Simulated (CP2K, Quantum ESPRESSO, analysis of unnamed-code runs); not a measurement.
**Ba_F in BaF2 (Fm-3m): how far do the levels depend on the basis and the functional? (CP2K)**

We place the charge-transition levels of Ba_F in BaF2 (Fm-3m) with atom-centred orbitals, then repeat the energies at other levels of method to see what holds. Model: a cell of 96 host atoms with 1 F taken out and 1 Ba put in.

Method: CP2K Gaussian and plane waves DFT, PBEsol, SR-DZVP basis, GTH potentials; charged supercells in a uniform background, point-charge correction with alignment at far sites; energies and band edges count from a defect-free reference that was run again at each level, in CP2K 2026.2.

### Step 1. The starting structure

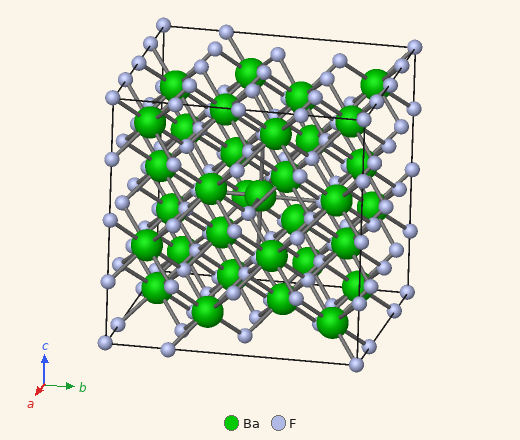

The starting structure, seen slightly off an axis (barium green, fluorine light blue). Bonds to atoms that aren't drawn are left out. Some periodic images of atoms are drawn too.

The cell holds 96 atoms: 33 Ba and 63 F. Cell: a = 12.451 Å, b = 12.451 Å, c = 12.451 Å, α = 90.0°, β = 90.0°, γ = 90.0°. It derives from BaF2 (space group Fm-3m). Nearest the centre at fractional (0.375, 0.375, 0.375): Ba12 at 0.00 Å, Ba50 at 2.68 Å, Ba85 at 2.68 Å, Ba27 at 2.69 Å, Ba16 at 2.70 Å, F31 at 3.08 Å, F6 at 3.10 Å, F7 at 3.11 Å.

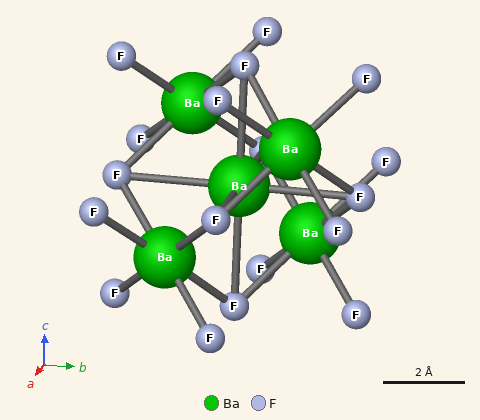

The atoms within 5 Å of the centre.

Known beforehand: the electronic dielectric constant, 2.40, and the static one, 8.18, from a response run on this crystal (DFPT, PBEsol, Quantum ESPRESSO) at that run's own cell.

The cell's shortest repeat is 12.5 Å.

The lattice is that of the generated start and is not relaxed at this level, so the cell is under some stress. The defect cells started from host positions that belonged to a slightly different cell and were relaxed from there (far atoms can keep part of that offset, which is not corrected); the defect-free reference was therefore run again, with its atoms relaxed in this cell from the symmetric sites after random displacements of about 0.02 Å, and all energies, band edges, site potentials and the largest displacements by state count from it. The distances above are those of the first positions.

### Step 2. Band edges

Levels are counted from the valence top, which comes from the defect-free supercell, zone centre alone; the energy of the host comes from the defect-free supercell at the defects' own k-points, so that the host's part of the sampling error cancels.

The reference run again (same program, basis, grids and k-point as the defect cells; input and log not shown here) gives a total energy of -64457.959 eV, 0.040 eV below the mismatched cell, a highest filled level at 1.666 eV and a lowest empty one at 8.392 eV on its own zero.

The gap at this level is 6.73 eV.

Test of the sampling: at the zone centre alone the host's energy lies under 1 meV an atom above its value on a dense mesh of the primitive cell, both taken in plane waves, close enough for the relaxations.

### Step 3. Relaxing each charge state

Each state starts from the atoms near the defect displaced at random, so that no symmetry of the ideal site is imposed. An odd electron count needs spin polarisation, and the total moment is held fixed to keep the state apart from its neighbours in spin. Charge +3 is shown in full.

Contents of defect.inp:

```
&GLOBAL
  PROJECT defect
  RUN_TYPE GEO_OPT
  PRINT_LEVEL LOW
&END GLOBAL
&FORCE_EVAL
  METHOD QS
  &DFT
    BASIS_SET_FILE_NAME BASIS_MOLOPT
    POTENTIAL_FILE_NAME GTH_POTENTIALS
    CHARGE 3
    &MGRID
      CUTOFF 500
      REL_CUTOFF 45
      NGRIDS 5
    &END MGRID
    &QS
      METHOD GPW
      EPS_DEFAULT 1.0E-10
      EXTRAPOLATION USE_PREV_P
    &END QS
    &SCF
      SCF_GUESS ATOMIC
      EPS_SCF 1.0E-5
      MAX_SCF 150
      ADDED_MOS 16
      CHOLESKY OFF
      EPS_EIGVAL 1.0E-7
      &DIAGONALIZATION ON
        ALGORITHM STANDARD
      &END DIAGONALIZATION
      &MIXING ON
        METHOD BROYDEN_MIXING
        ALPHA 0.4
        BETA 1.5
        NBUFFER 8
      &END MIXING
      &SMEAR ON
        METHOD FERMI_DIRAC
        ELECTRONIC_TEMPERATURE [K] 116.045
      &END SMEAR
    &END SCF
    &XC
      &XC_FUNCTIONAL
        &GGA_X_PBE_SOL
        &END GGA_X_PBE_SOL
        &GGA_C_PBE_SOL
        &END GGA_C_PBE_SOL
      &END XC_FUNCTIONAL
    &END XC
    &PRINT
      &KPOINTS ON
      &END KPOINTS
      &MULLIKEN ON
        &EACH
          QS_SCF 0
          GEO_OPT 0
          CELL_OPT 0
          MD 0
        &END EACH
        ADD_LAST NUMERIC
      &END MULLIKEN
      &MO ON
        ENERGIES T
        OCCUPATION_NUMBERS T
        &EACH
          QS_SCF 0
          GEO_OPT 0
          CELL_OPT 0
          MD 0
        &END EACH
        ADD_LAST NUMERIC
      &END MO
      &E_DENSITY_CUBE ON
        STRIDE 2 2 2
        &EACH
          QS_SCF 0
          GEO_OPT 0
          CELL_OPT 0
          MD 0
        &END EACH
        ADD_LAST NUMERIC
      &END E_DENSITY_CUBE
      &V_HARTREE_CUBE ON
        STRIDE 2 2 2
        &EACH
          QS_SCF 0
          GEO_OPT 0
          CELL_OPT 0
          MD 0
        &END EACH
        ADD_LAST NUMERIC
      &END V_HARTREE_CUBE
    &END PRINT
  &END DFT
  &SUBSYS
    &CELL
      A 12.4514616000 0.0000000000 0.0000000000
      B 0.0000000000 12.4514616000 0.0000000000
      C 0.0000000000 0.0000000000 12.4514616000
      PERIODIC XYZ
    &END CELL
    &COORD
      Ba  0.0034406604 0.0122537854 0.0118000875
      Ba  0.0036496604 3.1201127854 3.1317760875
      Ba  3.1266796604 0.0176627854 3.1020160875
      Ba  3.1045896604 3.1184937854 0.0220730875
      F   1.5339186604 1.5919357854 1.5879300875
      F   1.5784500743 4.7088003915 4.6469029933
      F   4.7232793394 1.5700486437 4.6460548278
      F   4.7324033651 4.6051636124 1.5286529373
      F   1.6444065314 1.5311823469 4.6916408163
      F   1.6034539131 4.6921798210 1.5785134982
      F   4.7147836534 1.5979973602 1.5390686558
      Ba  4.6233911163 4.6781160159 4.6663849566
[... 3 atom lines left out ...]
      Ba  3.1269709745 3.1548273425 6.2563725468
      F   1.5953266604 1.5364367854 7.8029130875
[... 2 atom lines left out ...]
      F   4.6495339931 4.6575554547 7.8249845281
[... 1 atom line left out ...]
      F   1.5708646137 4.6407726254 7.8247494179
      F   4.6353757108 1.5978951751 7.7668735418
      F   4.6401216604 4.6420497854 10.9111500875
[... 2 atom lines left out ...]
      Ba  3.0962683661 6.2569117361 3.0975630444
[... 1 atom line left out ...]
      F   1.5661836604 7.7769377854 1.5539930875
[... 1 atom line left out ...]
      F   4.6530075050 7.7125908982 4.6633470599
[... 1 atom line left out ...]
      F   1.5863709575 7.7464022838 4.6354704273
[... 1 atom line left out ...]
      F   4.7476309169 7.7667158748 1.6038566591
[... 1 atom line left out ...]
      Ba  0.0204856604 6.2166877854 6.2193710875
[... 1 atom line left out ...]
      Ba  3.1088026604 6.2280147854 9.3353560875
      Ba  3.1059406604 9.3461047854 6.2015230875
      F   1.5930546604 7.7531707854 7.7430070875
[... 5 atom lines left out ...]
      F   4.6855354349 7.7990204539 7.7580674284
[... 2 atom lines left out ...]
      Ba  6.2507782841 3.1684316408 3.1443795842
[... 2 atom lines left out ...]
      F   7.7514566604 1.5922327854 1.5258360875
      F   7.7681147780 4.6982099234 4.6767961526
[... 2 atom lines left out ...]
      F   7.8157879372 1.5538762402 4.6650736498
      F   7.7228427713 4.6348067109 1.5492128134
[... 1 atom line left out ...]
      F   10.9193026604 4.6410787854 4.6967150875
      Ba  6.2303996604 0.0105467854 6.2184220875
      Ba  6.2045376604 3.1107507854 9.3575940875
[... 1 atom line left out ...]
      Ba  9.3305146604 3.1116027854 6.2500480875
      F   7.7499256604 1.5322017854 7.8050340875
[... 4 atom lines left out ...]
      F   7.7761771565 4.6783805813 7.8139993232
[... 2 atom lines left out ...]
      Ba  6.2243326604 6.2229157854 0.0102320875
      Ba  6.2399996604 9.3248397854 3.1160600875
      Ba  9.3453076604 6.2147327854 3.1279030875
[... 1 atom line left out ...]
      F   7.8127846604 7.7476097854 1.5868660875
[... 3 atom lines left out ...]
      F   7.7614533074 7.8119308015 4.7005701053
[... 3 atom lines left out ...]
      Ba  6.2579412862 6.2247205756 6.2262875090
[... 3 atom lines left out ...]
      F   7.7494926604 7.7499977854 7.7405720875
[... 6 atom lines left out ...]
      F   10.8604356604 10.8562297854 10.9125770875
    &END COORD
    &KIND Ba
      BASIS_SET DZVP-MOLOPT-SR-GTH-q10
      POTENTIAL GTH-PBE-q10
    &END KIND
    &KIND F
      BASIS_SET DZVP-MOLOPT-SR-GTH-q7
      POTENTIAL GTH-PBE-q7
    &END KIND
    &PRINT
      &ATOMIC_COORDINATES ON
      &END ATOMIC_COORDINATES
      &CELL ON
      &END CELL
    &END PRINT
  &END SUBSYS
  &PRINT
    &FORCES ON
    &END FORCES
  &END PRINT
&END FORCE_EVAL
&MOTION
  &GEO_OPT
    OPTIMIZER BFGS
    MAX_ITER 80
    MAX_FORCE [eV*angstrom^-1] 0.04
    RMS_FORCE [eV*angstrom^-1] 0.04
    MAX_DR 5.0E-2
    RMS_DR 3.0E-2
  &END GEO_OPT
  &PRINT
    &TRAJECTORY ON
    &END TRAJECTORY
    &CELL ON
    &END CELL
    &FORCES ON
    &END FORCES
    &RESTART OFF
    &END RESTART
    &RESTART_HISTORY OFF
    &END RESTART_HISTORY
  &END PRINT
&END MOTION
```

Started as:

```console
> OMP_NUM_THREADS=1 cp2k.psmp -i defect.inp -o defect.out
```

Numbers of over 12 decimals in the logs are rounded to 6 here.

Output:

```text
CP2K| version string:                                       CP2K version 2026.2
 CP2K| Input file name                                                defect.inp

[...]
GLOBAL| Basis set file name                                        BASIS_MOLOPT
 GLOBAL| Potential file name                                      GTH_POTENTIALS
[...]
GLOBAL| Project name                                                     defect
 GLOBAL| Run type                                                        GEO_OPT
[...]
GLOBAL| Total number of message passing processes                             1
 GLOBAL| Number of threads for this process                                    1
[...]
CELL| Volume [angstrom^3]:                                          1930.460860
 CELL| Vector a [angstrom]:      12.451     0.000     0.000   |a| =    12.451462
 CELL| Vector b [angstrom]:       0.000    12.451     0.000   |b| =    12.451462
 CELL| Vector c [angstrom]:       0.000     0.000    12.451   |c| =    12.451462
 CELL| Angle (b,c), alpha [degree]:                                    90.000000
 CELL| Angle (a,c), beta  [degree]:                                    90.000000
 CELL| Angle (a,b), gamma [degree]:                                    90.000000
 CELL| Numerically orthorhombic:                                             YES
 CELL| Periodicity                                                           XYZ

[...]
TOTAL NUMBERS AND MAXIMUM NUMBERS

  Total number of            - Atomic kinds:                                   2
                             - Atoms:                                         96
                             - Shell sets:                                    96
                             - Shells:                                       513
                             - Primitive Cartesian functions:                513
                             - Cartesian basis functions:                   1377
                             - Spherical basis functions:                   1281

  Maximum angular momentum of- Orbital basis functions:                        2
                             - Local part of the GTH pseudopotential:          2
                             - Non-local part of the GTH pseudopotential:      3

 MODULE QUICKSTEP: ATOMIC COORDINATES IN ANGSTROM

   Atom Kind Element         X             Y             Z       Z(eff)     Mass
[... as in the input ...]

 SCF PARAMETERS         Density guess:                                    ATOMIC
                        --------------------------------------------------------
                        max_scf:                                             150
                        max_scf_history:                                       0
                        max_diis:                                              4
                        --------------------------------------------------------
                        eps_scf:                                        1.00E-05
                        eps_scf_history:                                0.00E+00
                        eps_diis:                                       1.00E-01
                        eps_eigval:                                     1.00E-07
                        --------------------------------------------------------
                        level_shift [a.u.]:                             0.000000
                        added MOs                                        16    0
                        --------------------------------------------------------
                        Mixing method:                            BROYDEN_MIXING
                                                charge density mixing in g-space
                        --------------------------------------------------------
                        Smear method:                                FERMI_DIRAC
                        Electronic temperature [K]:                        116.0
                        Electronic temperature [a.u.]:                  3.67E-04
                        Accuracy threshold:                             1.00E-10
                        --------------------------------------------------------
                        No outer SCF

 BFGS| Use rational function optimization for step estimation:                NO
 BFGS| Use model Hessian for initial guess:                                  YES
 BFGS| Restart Hessian:                                                       NO
 BFGS| Trust radius:                                                       0.472

[...]
***                     STARTING GEOMETRY OPTIMIZATION                      ***
 ***                                   BFGS                                  ***
[...]
Extrapolation method: initial_guess

 Number of electrons:                                                        768
 Number of occupied orbitals:                                                384
 Number of molecular orbitals:                                               400

 Number of orbital functions:                                               1281
 Number of independent orbital functions:                                   1281

 SCF WAVEFUNCTION OPTIMIZATION

  Step     Update method    Convergence         Total energy    Change
[...]
OPT| Convergence limit for maximum step size                       0.0500000000
 OPT| Maximum step size is converged                                         YES
 OPT|
 OPT| RMS step size                                                 0.0005554189
 OPT| Convergence limit for RMS step size                           0.0300000000
 OPT| RMS step size is converged                                             YES
 OPT|
 OPT| Maximum gradient                                              0.0005315353
 OPT| Convergence limit for maximum gradient                        0.0007778762
 OPT| Maximum gradient is converged                                          YES
 OPT|
 OPT| RMS gradient                                                  0.0000631337
 OPT| Convergence limit for RMS gradient                            0.0007778762
 OPT| RMS gradient is converged                                              YES
 OPT| **************************************************************************

[...]
***                    GEOMETRY OPTIMIZATION COMPLETED                      ***
[...]
write_final_structure: Optimization converged, writing XYZ file gladly:
  defect-FINAL-1_32.xyz

 write_final_structure: Optimization converged, writing CIF file gladly:
  defect-FINAL-1_32.cif

 write_final_structure: Done!

                    Reevaluating energy at the minimum

 Extrapolation method: previous_p

 Number of electrons:                                                        768
 Number of occupied orbitals:                                                384
 Number of molecular orbitals:                                               400

 Number of orbital functions:                                               1281
 Number of independent orbital functions:                                   1281

 SCF WAVEFUNCTION OPTIMIZATION

  Step     Update method    Convergence         Total energy    Change
  ------------------------------------------------------------------------------
     1 Broy./Diag. 0.40E+00     0.00000847     -2370.5778486464 -2.37E+03

  *** SCF run converged in     1 steps ***

  Electronic density on regular grids:       -767.9999999508        0.0000000492
  Core density on regular grids:              770.9999999476       -0.0000000524
  Total charge density on r-space grids:        2.9999999968
  Total charge density g-space grids:           2.9999999968

  Overlap energy of the core charge distribution:               2.5e-13
  Self energy of the core charge distribution:              -5775.595878
  Core Hamiltonian energy:                                   1474.419647
  Hartree energy:                                            2344.048808
  Exchange-correlation energy:                               -413.450425
  Electronic entropic energy:                                  -0.000000
  Fermi energy:                                                 0.299338

  Total energy:                                             -2370.577849
  Total energy (extrapolated to T->0):                      -2370.577849

 MO| EIGENVALUES AND OCCUPATION NUMBERS
 MO|
 MO|  Index      Eigenvalue [a.u.]        Eigenvalue [eV]             Occupation
 [... lower levels ...]
 MO|    375               0.072304               1.967502               2.000000
 MO|    376               0.072780               1.980451               2.000000
 MO|    377               0.072978               1.985827               2.000000
 MO|    378               0.073066               1.988221               2.000000
 MO|    379               0.073132               1.990017               2.000000
 MO|    380               0.073275               1.993907               2.000000
 MO|    381               0.073619               2.003287               2.000000
 MO|    382               0.074525               2.027933               2.000000
 MO|    383               0.074629               2.030766               2.000000
 MO|    384               0.074821               2.035980               2.000000
[...]
MO|    396               0.349617               9.513559               0.000000
 MO|    397               0.350108               9.526934               0.000000
 MO|    398               0.352592               9.594528               0.000000
 MO|    399               0.353360               9.615420               0.000000
 MO|    400               0.360026               9.796797               0.000000
 MO| Sum:                                                             768.000000
 MO| E(Fermi):            0.299338 a.u.          8.145410 eV
 MO| Band gap:            0.235980 a.u.          6.421347 eV

 The electron density is written in Cube    file format to the file:

 defect-ELECTRON_DENSITY-1_32.cube

 !-----------------------------------------------------------------------------!
                     Mulliken Population Analysis

 #  Atom  Element  Kind  Atomic population                           Net charge
       1     Ba       1          8.538740                              1.461260
       2     Ba       1          8.525215                              1.474785
       3     Ba       1          8.527029                              1.472971
       4     Ba       1          8.523113                              1.476887
       5     F        2          7.715061                             -0.715061
       6     F        2          7.701953                             -0.701953
       7     F        2          7.703462                             -0.703462
       8     F        2          7.701702                             -0.701702
       9     F        2          7.709290                             -0.709290
      10     F        2          7.708173                             -0.708173
[...]
92     F        2          7.715269                             -0.715269
      93     F        2          7.710440                             -0.710440
      94     F        2          7.711605                             -0.711605
      95     F        2          7.711525                             -0.711525
      96     F        2          7.715145                             -0.715145
 # Total charge                            768.000000                  3.000000

 !-----------------------------------------------------------------------------!

 ENERGY| Total FORCE_EVAL ( QS ) energy [hartree]          -2370.577849
```

The job ended after 48 min (1 thread of AMD EPYC 9R45, shared host; peak memory 4 GiB).

The trajectory file begins after the first move, so step 0 below is not the start; the moves count from the displaced start. The last entry is the final structure solved once more.

[end of part 1 of 2]

[Logs are printed without paths, hosts, clocks, repeated set-up lines and the standing remarks that a program may print on its own settings, such as how far it seeks lower states.]

[Hosts, paths, dates, database ids (printed as entryN), source tags and the programs' standing remarks are cut or masked in the printed files.]

[For some hosts the program warned that the k-mesh of the response run may be too coarse for force constants and the static dielectric constant; such warnings are not shown here.]

[Charge tables in the logs are Mulliken or Hirshfeld populations, whose sizes and signs can differ; where basis functions stand at a vacancy, SIESTA counts their charge against the missing atom's valence.]

[In relaxation paths of CP2K, step 0 can be the structure after the first move, since the trajectory file begins there, and the last row can be the final structure solved once more.]

[This study's Quantum ESPRESSO runs used version 7.5.]
